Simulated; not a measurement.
# The substitutional impurity Sn_Mg in MgF2 (P4_2/mnm) at charge +2, part 2 of 2

How does the lattice of MgF2 (P4_2/mnm) respond to Sn_Mg at charge +2, and which states lie at the filling edge? The model is a cell of 72 host atoms with 1 Mg taken out and 1 Sn put in.

Plane-wave PAW DFT, PBEsol; relaxation and single points of a defect supercell at fixed charge in a uniform background.

So far: Starting point; Relaxation, PBEsol.

### 3. Levels and charges at this geometry

Level of this step: plane-wave PAW DFT, PBEsol; single point of a charged defect supercell on the structure relaxed with PBEsol; PAW set soft_1.

Defect states can disperse in a cell of this size, so the energy is taken again at a 2×2×2 shifted mesh, on the relaxed structure. This run also reports how far each state near the gap is spread.

The sampling is now a 2×2×2 shifted mesh.

qp2.point/input.yaml reads:

```yaml
crystal:
  checkpoint: "../qp2.relax.run"
  host: checkpoint
total_charge: 2
basis:
  ecutwfc: 420
  xc_grid: 2
hamiltonian:
  xc: pbesol
  pseudopotentials: { kind: paw, paw: { folder: soft_1 }, xc_functional: pbe }
kpoints:
  mp_grid: { grid: [2, 2, 2], shift: [0.5, 0.5, 0.5] }
scf:
  occupations: { method: fermi_dirac, width: 0.01 }
  max_iter: 80
output:
  forces: true
  eigenvalues: true
  charged_corrections:
    epsilon: [2.03, 2.03, 2.06]
    static_epsilon: [5.73, 5.73, 4.84]
    defect_position: [0.5, 0.5, 0.666667]
  eigenstates: { localisation: true }
  populations: true
  band_densities: [{ bands: [v1, v1] }, { bands: [c1, c1] }]
  write_density: true
  write_potential: true
  volumetric_format: npy
  elf: true
checkpoint:
  read: "../qp2.relax.run"
  write: "../qp2.point.run"
  compress: false
  write_wavefunctions: false
  write_every: 100000
```

Launch:

```bash
$ dft run input.yaml --threads 8 --pin off --max-ram 15073MiB --backend cpu --events-out ev --progress --plain --runs-dir out
```

Numbers of over 12 decimals in the logs are rounded to 6 here.

The log of the run:

```text
[...]
crystal.checkpoint: the structure is that of <dir>, a `relax` run, at its step 5: its result, under pbesol at a charge of 2 e; 72 atoms read, 0 with a starting moment; crystal.structure_sha256 for this input is
[...]
Crystal: 72 atoms, lattice volume = 791.292 Å³
Basis set: ecut = 420 eV, 15483 PW (Γ), exchange–correlation on 128×128×128 points (8 copies of the dense FFT grid, shifted against one another)
Bands: 361, of which v1, the nominal top of the filled ones, is band 289 counted from 1 (288 counted from 0)
Symmetry: 1 space group operations
[...]
k-points: 4 of 8 (time reversal used)
[...]
Stability of the state it starts from, as read at its close in the unpolarized treatment: not read negative (Ritz values of 1 − χ₀K, real part plus size of imaginary part, from 1.1 to 1.2, by its mixing steps under no symmetry)
[...]
iter 1 solved again at ethr=5.18e-8 eV; its pass at ethr=3.10e-3 eV (dr2=2.99e-4 eV) is discarded
[...]
SCF iter   3: F=-88475.186849 eV  HF=-88475.186849 eV  |F-HF|=1.38e-8  |Δ(HF+E_count)|=   4.72e-7  Δρ=3.62e-6  dr2=4.87e-8  ethr=1.73e-11  ⟨swp⟩=12.2  Hψ=9704  notcnv=0
SCF 1 converged in 3 iterations: F = -88475.186849 eV  dr2 = 4.87e-8
[...]
SCF converged after 3 iterations
Free energy (F): -88475.186849 eV
[...]
Internal energy: -88475.186849 eV  (E = F + TS)
E sigma→0 (E₀):  -88475.186849 eV
Fermi energy:    4.690337 eV
[...]
--- Forces (eV/Å), atoms counted from 1 ---
  atom   1  Mg    -0.00038303     0.00002506     0.00037642
  atom   2  Mg    -0.00022491    -0.00033254    -0.00031748
  [... 12 atoms left out ...]
  atom  15  F      0.00170223     0.00087018    -0.00023926
  [... 12 atoms left out ...]
  atom  28  F     -0.00035514     0.00054096     0.00017488
  [... 5 atoms left out ...]
  atom  34  F     -0.00044452     0.00050029    -0.00006796
  [... 13 atoms left out ...]
  atom  48  F      0.00069756    -0.00040079    -0.00008281
  [... 2 atoms left out ...]
  atom  51  F      0.00045649     0.00003650     0.00037728
  [... 2 atoms left out ...]
  atom  54  F      0.00044843    -0.00029540    -0.00013382
  [... 1 atom left out ...]
  atom  56  Mg    -0.00016866    -0.00034210     0.00071474
  [... 5 atoms left out ...]
  atom  62  Mg    -0.00006139    -0.00022481    -0.00007313
  [... 5 atoms left out ...]
  atom  68  Sn    -0.00042401     0.00029051    -0.00065064
  [... 2 atoms left out ...]
  atom  71  F     -0.00127847    -0.00137004    -0.00029408
  [... 1 atom left out ...]
  max |Σ_I F_I| component: 7.31e-6 eV/Å
[...]
F Makov-Payne    = n/a  (the rows are of the electrons' constant alone; dft place-levels tells what screens the charge)
[...]
--- Band table (eV) ---
[...]
[... further k-points left out ...]
--- Löwdin populations: 72 sites ---
  site symbol       q [e]
     0     Mg      8.3401
     1     Mg      8.3386
  [... 12 atoms left out ...]
    14      F      7.5701
  [... 12 atoms left out ...]
    27      F      7.5711
  [... 5 atoms left out ...]
    33      F      7.5711
  [... 13 atoms left out ...]
    47      F      7.5711
  [... 2 atoms left out ...]
    50      F      7.7683
  [... 2 atoms left out ...]
    53      F      7.5711
  [... 1 atom left out ...]
    55     Mg      8.3313
  [... 5 atoms left out ...]
    61     Mg      8.3313
  [... 5 atoms left out ...]
    67     Sn     11.9540
  [... 2 atoms left out ...]
    70      F      7.5701
  [... 1 atom left out ...]
  spilling = 0.004199 (of n_electrons = 578.000000)
--- Band densities, each state counted as filled ---
  window                                       electrons  max residual (eV)  cut levels
  bands: [v1, v1]                               2.000000             1.6e-9           0
  bands: [c1, c1]                               2.000000             2.2e-4           0
```

It took 23 s on 8 threads of Intel Xeon at 2.60GHz (Ice Lake), shared host; peak memory 5.3 GiB.

Under PBEsol at a 2×2×2 shifted mesh the largest force component on this structure is 0.00 eV/Å.

From eigenstates.tsv, first k-point; energies on the run's zero. The participation number counts the atoms that a state is spread over, of 72; bands count from 0.

| spin | band | energy (eV) | occupation | participation | largest share on | share |
| --- | --- | --- | --- | --- | --- | --- |
| both | 283 | 2.212 | 2.00 | 19.4 | F24 | 0.12 |
| both | 284 | 2.235 | 2.00 | 19.1 | F40 | 0.13 |
| both | 285 | 2.278 | 2.00 | 31.3 | F17 | 0.05 |
| both | 286 | 2.324 | 2.00 | 18.5 | F4 | 0.09 |
| both | 287 | 2.358 | 2.00 | 17.1 | F6 | 0.09 |
| both | 288 | 2.510 | 2.00 | 29.1 | F6 | 0.06 |
| both | 289 | 6.868 | 0.00 | 6.0 | Sn68 | 0.34 |
| both | 290 | 10.193 | 0.00 | 69.6 | Sn68 | 0.02 |
| both | 291 | 10.737 | 0.00 | 17.2 | Sn68 | 0.17 |
| both | 292 | 11.002 | 0.00 | 43.6 | Sn68 | 0.05 |
| both | 293 | 11.645 | 0.00 | 52.6 | F11 | 0.04 |

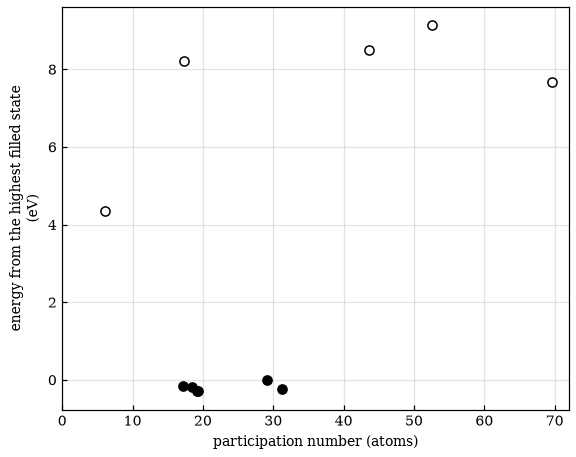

States next to the filling edge at the first k-point: energy against spread. Filled marks are occupied, open marks empty.

Under PBEsol at the first k-point of a 2×2×2 shifted mesh, the highest filled state is spread over 29 of 72 atoms, and the lowest empty one, 4.36 eV above it, is spread over 6 of 72 atoms.

Valence electrons by atom (Löwdin), nearest atoms first, with the excess over far atoms of the same element, which can also hold differences between inequivalent host sites (the log counts sites from 0):

```csv
atom,distance from the centre (Å),electrons,excess
Sn68,0.01,11.954,-
F71,1.97,7.570,-0.203
F15,1.98,7.570,-0.203
F48,1.98,7.571,-0.202
F28,1.98,7.571,-0.202
F54,1.98,7.571,-0.202
F34,1.99,7.571,-0.202
Mg62,3.16,8.331,-0.008
```

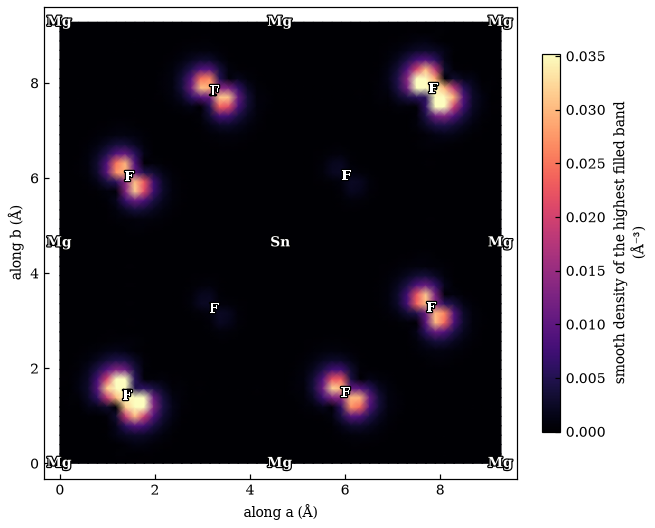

Smooth density of the highest filled band in the ab plane at fractional z = 0.667, through the centre, with atoms of Mg and F and Sn within 0.45 Å of it.

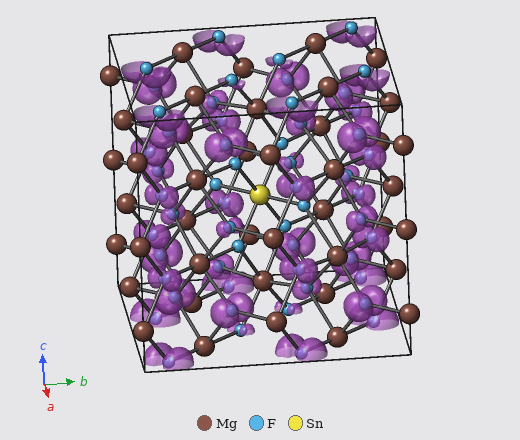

Surface of smooth density of the highest filled band = 0.013 Å⁻³, which holds about 70 % of the integral of its size.

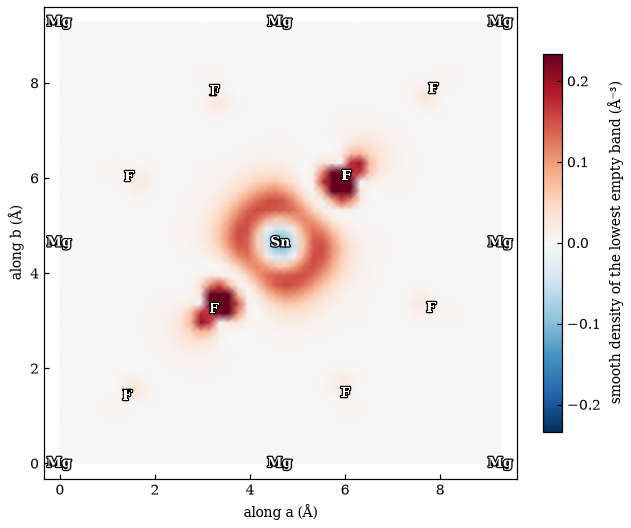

Smooth density of the lowest empty band in the ab plane at fractional z = 0.667, through the centre, with atoms of Mg and F and Sn within 0.45 Å of it.

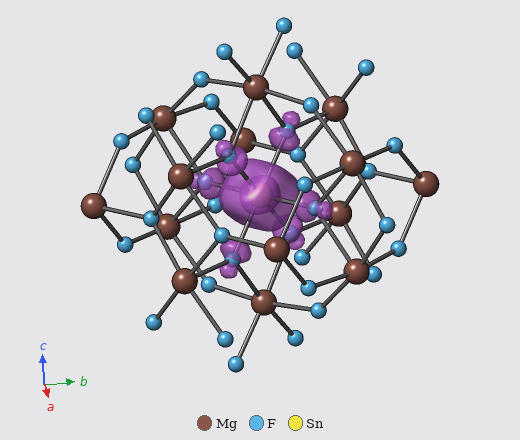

Surface of smooth density of the lowest empty band = 0.096 Å⁻³, which holds about 50 % of the integral of its size. Atoms within 5.5 Å of the centre are drawn.

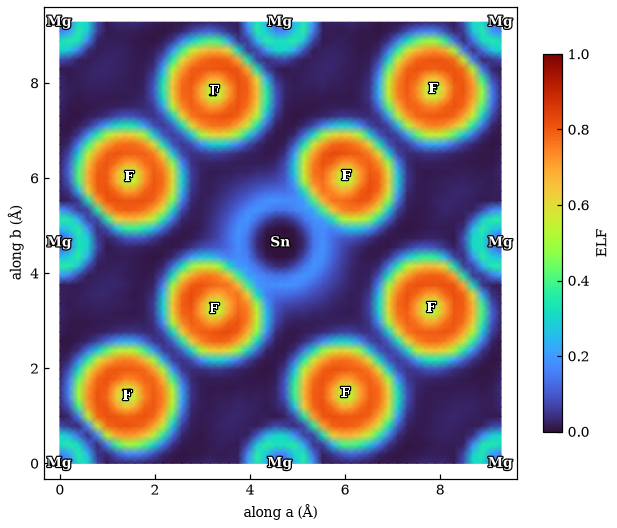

ELF in the ab plane at fractional z = 0.667, through the centre, with atoms of Mg and F and Sn within 0.45 Å of it. It is the smooth field of the valence electrons, not physical close to the nuclei.

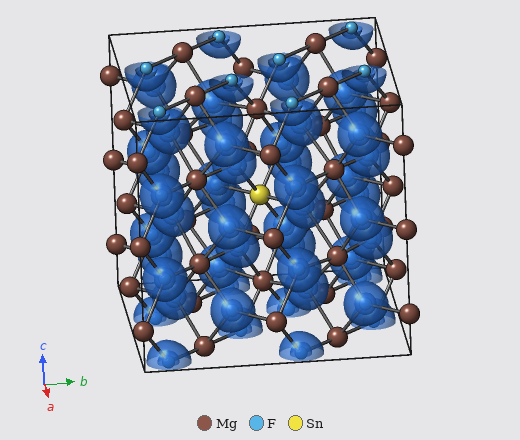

Surface of ELF = 0.75.

From the caveats of place-levels on the PBEsol run of this state at a 2×2×2 shifted mesh, each cut to its opening words:

- charge +2: it parts from the run at its places by a charge that spreads by about 1.6 Å along one vector (1.6 Å or more is wide), by its potential at epsilon [2.03, 2.03, [...]
- charge +2: its alignment with the host at atomic sites is doubtful: the mean over the far sites moves by +0.1225 eV from their farther parts to their nearer, more than [...]
- charge +2: its displacements don't fall off away from the defect: farther atoms stand 0.033 Å off the host's places

### 4. Summary of results

* charge: +2
* total moment: none, the run has no spin polarisation
* energy gained in the first finished relaxation of this state as set up: 2.06 eV, from the randomly displaced start
* largest displacement from the ideal sites: 0.13 Å
* neighbours of Sn68: F 1.97, F 1.97, F 1.98, F 1.98, F 1.98, F 1.98 Å
* move of Sn68 off its site: 0.00 Å
* highest filled state at the first k-point: spread over 29 of 72 atoms
* lowest empty state at the first k-point: 4.36 eV above it, spread over 6 of 72 atoms

In words: At charge +2 the cell relaxes by 2.06 eV from its start (a figure that depends in part on that start) in its first finished relaxation; after the last one (PBEsol) atoms stand up to 0.13 Å from the ideal sites; at the first k-point the highest filled state is spread over 29 of 72 atoms and the lowest empty one lies 4.36 eV above it. place-levels (PBEsol) holds charge +2 at 0 μB, and puts (+2/+1) at 2.64 eV above the valence top, with a gap of 6.89 eV. The energy fell by 2.065 eV from the randomly displaced start; against the sites as typed, Mg67 ends farthest off, by 0.13 Å, once the mean shift is taken out. Against a neutral run at the same places, place-levels reads the difference in charge as wide (1.64 Å where it is widest against the cell, wide from 1.59 Å); the carrier so read can be that of either run. What this leaves open: PBEsol makes the gap too small and tends to spread out bound carriers; spin–orbit coupling, which can matter with heavy atoms, is left out.

[Logs are printed without paths, hosts, clocks, repeated set-up lines and the standing remarks that a program may print on its own settings, such as how far it seeks lower states.]

[Hosts, paths, dates, database ids (printed as entryN), source tags and the programs' standing remarks are cut or masked in the printed files.]

[A defect's name tells the site on which it was built; relaxed atoms can leave that site.]

[For some hosts the program warned that the k-mesh of the response run may be too coarse for force constants and the static dielectric constant; such warnings are not shown here.]
